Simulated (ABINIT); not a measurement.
Ga2O3 (R-3c), treated twice.

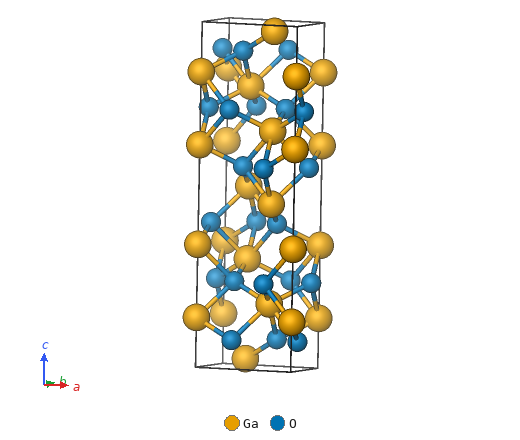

The structure (gallium orange, oxygen blue). Some periodic images of atoms are drawn too.

```xyz
10
Lattice="2.4987 1.4426 4.4835 -2.4987 1.4426 4.4835 0.0000 -2.8852 4.4835" Properties=species:S:1:pos:R:3 pbc="T T T"
Ga    0.0000    0.0000   11.5082
Ga    0.0000    0.0000    8.6678
Ga    0.0000    0.0000    1.9425
Ga    0.0000    0.0000    4.7829
O     0.7575    1.5732    5.6044
O     0.9837   -1.4426    5.6044
O    -1.7412   -0.1306    5.6044
O    -0.7575   -1.5732    7.8462
O     1.7412    0.1306    7.8462
O    -0.9837    1.4426    7.8462
```

The cell and positions are those that the Materials Project relaxed with its own functionals (PBE, PBE+U or r2SCAN), kept fixed. This is not the form that Ga2O3 usually takes at ambient conditions.

The first (ABINIT, G0W0 on PBE, norm-conserving files, 2×2×2 mesh, 115 bands, screening to 50.3 eV, Godby-Needs plasmon pole) moved the gap on the mesh from 2.96 eV to 4.35 eV.

Question: What gap does the second give (ABINIT, G0W0 on PBE, norm-conserving files, 2×2×2 mesh, 505 bands, screening to 201.4 eV, Godby-Needs plasmon pole)?

4.30 eV, that is −0.04 eV from the first. More bands and a higher cutoff deepen the correlation part, unequally for the two edges.

A denser mesh or path gives a starting gap of 2.82 eV: the GW mesh misses a band edge, so its gaps are not the fundamental one.

The 2×2×2 mesh is coarse for this cell, which bears on the long-range parts of exchange and screening.

Wall times in the study that this comes from, which may hold more runs than are used here (ABINIT, PBE, Ga2O3, 10 atoms, cutoff 45 Ha), all on 4 MPI ranks of Arm Neoverse V1, shared host:

| run | k-mesh | bands | screening cutoff | frequencies | wall time |
| --- | --- | --- | --- | --- | --- |
| SCF | 4×4×4 | – | – | – | 2.7 min |
| states at fixed density | 2×2×2 | 555 | – | – | 9.5 min |
| screening | 2×2×2 | 115 | 1.9 Ha | plasmon pole | 58 s |
| G0W0 self-energy | 2×2×2 | 115 | 1.9 Ha | plasmon pole | 12 s |
| screening | 2×2×2 | 505 | 7.4 Ha | plasmon pole | 12 min |
| G0W0 self-energy | 2×2×2 | 505 | 7.4 Ha | plasmon pole | 3.8 min |

Each time is that of one step. Some steps read the files of earlier runs, which need not all be listed here.

[Paths, hosts, dates, memory and timing lines, banners, echoed tables and standing remarks are left out of the program output.]

[Logs are printed without paths, hosts, clocks, repeated set-up lines and the standing remarks that a program may print on its own settings, such as how far it seeks lower states.]

[Runs of the session that timed out or met a known fault of the program may be left out.]

[Hosts, paths, dates, database ids (printed as entryN), source tags and the programs' standing remarks are cut or masked in the printed files.]

[G0W0 gaps are taken among the corrected bands and points alone; a level outside them can change the order at an edge.]

[Where the unnamed code stands beside ABINIT at settings called matched, ABINIT's density can come from a denser mesh and the files from another edition; pairs whose starting gaps differed by over 0.03 eV were left out, so agreement reads better than it is.]
